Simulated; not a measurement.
## Electronic structure of Cu10CO (slab) in real space

```
CELL_PARAMETERS angstrom
5.03783 0.00000 0.00000
0.00000 3.56228 0.00000
0.00000 0.00000 23.76958
ATOMIC_POSITIONS crystal
Cu 0.25000 0.50000 0.16828
Cu 0.75000 0.50000 0.16828
Cu 0.00000 0.00000 0.22127
Cu 0.50000 0.00000 0.22127
Cu 0.25000 0.50000 0.27459
Cu 0.75000 0.50000 0.27459
Cu 0.00000 0.00000 0.32966
Cu 0.50000 0.00000 0.32966
Cu 0.25000 0.50000 0.37946
Cu 0.75000 0.50000 0.37946
O 0.41667 0.62500 0.49305
C 0.41667 0.62500 0.54143
```

A point of a scan over the structure, not its minimum; not relaxed (largest force 1.5 eV/Å); computed without spin polarisation; PAW files of the earlier set (soft_1).

The calculation used DFT PBE+D3(BJ), scalar-relativistic, plane waves, PAW.

The density is the valence pseudo-density of a PAW calculation; it isn't the true density close to the nuclei.

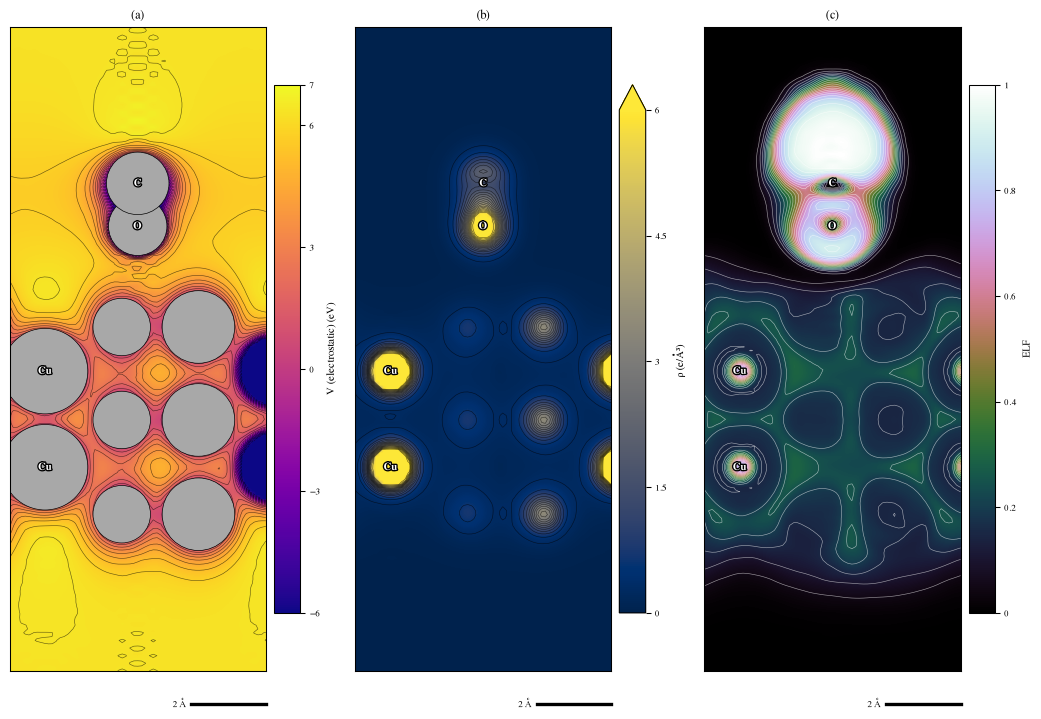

Figure 1. (a) electrostatic potential (local pseudopotential plus Hartree) felt by an electron; (b) valence charge density (pseudo); (c) ELF on the (110) plane of the calculation cell, a cut from vacuum to vacuum. Grey discs cover the atomic cores in the potential map.

Question: What do the fields say about this system?

Answer:
- The plane passes through Cu, O and C nuclei.
- Atoms just off the plane (Cu, 0.6 Å away) can leave unmarked features too.
- C–O (1.15 Å): ρ at the midpoint is about 4 e/Å³; the ELF peaks at about 0.85 between the atoms.
- The density dies away to nearly zero in the vacuum.
- The features right at Cu lie inside the PAW spheres, where the map follows smoothed inner orbitals and isn't to be read closely.

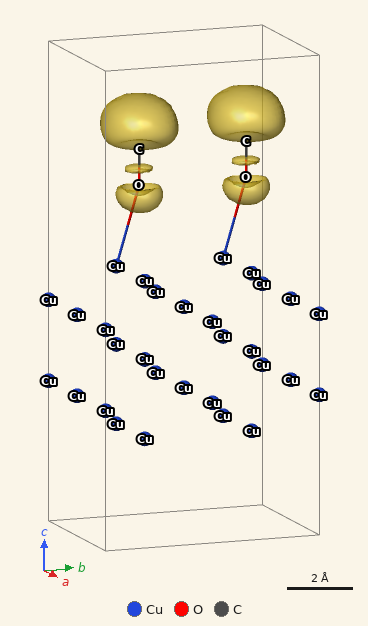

Figure 2. Isosurface of the ELF at 0.8 (yellow), seen slightly off an axis. Only the valence region is drawn (cores and ρ < 0.01 e/Å³ removed). Sticks mark near contacts.

Question: What do the ELF domains correspond to?

Answer: The surface consists of one region between bonded C–O atoms, one lobe on C, pointing away from the bonds (lone pairs) and one lobe on O, pointing away from the bonds (lone pairs, which may merge into one lobe), counted in one cell of 12 atoms. Counts are for one cell; the picture repeats the cell along the surface.


 Cu–O (2.86 Å): the ELF is about 0.05 at the midpoint; no shared electron pair shows on this line.

Question: Metal or insulator at this level of theory?

Answer: It is gapless in this calculation (a metal or semimetal).

Timing: the PBE+D3(BJ) single point behind this (12 atoms in its input) took 48 s of wall time on 4 threads of Arm Neoverse V2, with a peak memory of 1.6 GiB. Launch command: `dft run input.yaml --threads 4 --pin off --max-ram 12288MiB --backend cpu --events-out ev --progress --plain --runs-dir out`. The host was shared, and the program was a development build.
